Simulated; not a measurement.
Run report: HF, single-point calculation

- system: HF
- method: RKS SPW92 (LDA)/def2-TZVPP

The geometry comes from this level: PBE0-D4/def2-TZVP.

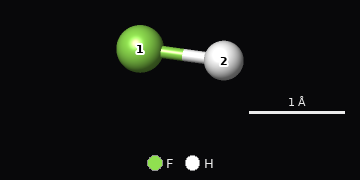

Fig. 1: The input geometry (ball-and-stick view, seen at a tilt; atoms are numbered from 1 in the order of the input). Bond lengths as drawn: F–H 0.92 Å.

The input:
```yaml
crystal:
  periodic: [false, false, false]
  atoms:
    - {symbol: F, position_ang: [1.249047, -1.598571, 1.599070]}
    - {symbol: H, position_ang: [0.378383, -1.671236, 1.310691]}
basis:
  gaussian: {orbitals: def2-TZVPP}
hamiltonian: {xc: lda}
```

Command:
```bash
dft run in.yaml --threads 8 --pin off --events-out ev --progress --plain --max-ram 19148MiB
```

Log:
```
Functional definition: SPW92
  name "SPW92"
  cite "Dirac, Proc. Camb. Phil. Soc. 26, 376 (1930) doi:10.1017/S0305004100016108"
  cite "Slater, Phys. Rev. 81, 385 (1951) doi:10.1103/PhysRev.81.385"
  cite "Perdew & Wang, Phys. Rev. B 45, 13244 (1992) doi:10.1103/PhysRevB.45.13244"
  exchange = slater_x
  correlation = pw_c
215 factors; their error is unknown
mean field evaluation 1: about -2715.1987 eV, gradient 3.4e1 eV
mean field evaluation 2: about -2710.9250 eV, gradient 6.7e1 eV
mean field evaluation 4: about -2716.7673 eV, gradient 4.0e-1 eV
mean field evaluation 8: about -2716.7665 eV, gradient 1.4e-3 eV
mean field -2716.76651748 eV, -99.8393280268 hartree, gradient 3.5e-5 eV, S^2 0.000000; 0 other end points of the search recorded, 0 dependent functions left out
reference -2716.76652856 eV, -99.8393284341 hartree; 5, 5 occupied and 40, 40 virtual orbitals, 215 factors
Total energy: -2716.76652856 eV, -99.8393284341 hartree
```

Results in brief:

```tsv
quantity	value
outcome	converged
total energy	−2716.7665 eV
SCF solution under orbital rotations	stable
hardware	8 threads of Oxide Virtual Turin-like, 27 GiB of memory available, shared host
peak memory	0.53 GiB
```

The run behind this (2 atoms in its input) took 0.26 s (wall time) on 8 threads of virtual AMD Turin. The machine was shared, so the time is rough. The program was a development build.
